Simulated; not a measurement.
# How the magnetic order of Eu₂CN₂O₂ melts

Eu₂CN₂O₂ (space group P3̄m1, No. 164); a = 3.862 Å and c = 8.354 Å. Classical Heisenberg spins (800 of them), simulated by Monte Carlo with exchange couplings computed with PBEsol with a Hubbard term (U − J = 6.0 eV on Eu, a chosen value on which the result depends).

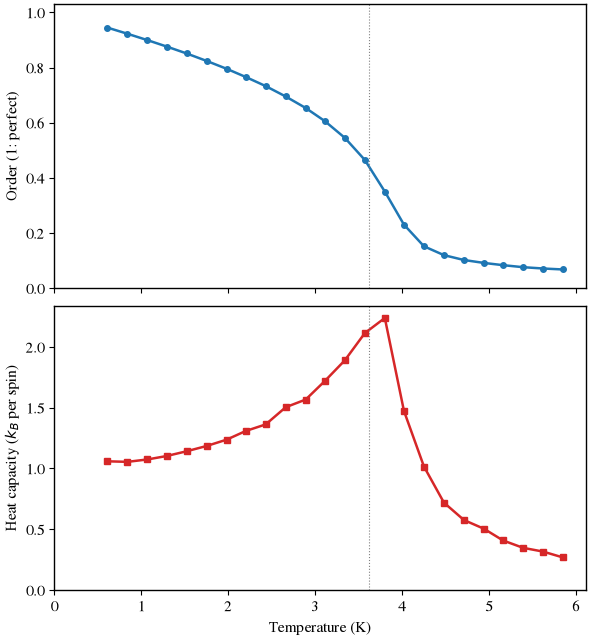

The heat capacity peaks near 3.6 K, where the antiferromagnetic order breaks down; the grid of temperatures makes this uncertain by some 0.2 K. Mean-field theory with the same couplings puts the transition at 5.1 K, about 40 % higher, because it leaves out the fluctuations of neighbouring spins. Couplings and temperature belong to the order that was computed; the real material may order differently. Above the peak a little order remains because the simulated piece of crystal is finite, and the scatter of the points is statistical. Towards low temperature the heat capacity tends to one k_B per spin, not to zero: the spins are classical vectors.

The structure is taken as given: this run doesn't tell whether it is the form that the compound takes at room conditions.

Measured cost: 9.2 min on 4 threads of Arm Neoverse V2, shared host (SCF, exchange couplings and bands, from a saved state, PBEsol+U, spin-polarised, Eu2CN2O2, 7 atoms, k-mesh 10×10×4, cutoff 420 eV). The earlier runs whose files it reads are not counted.
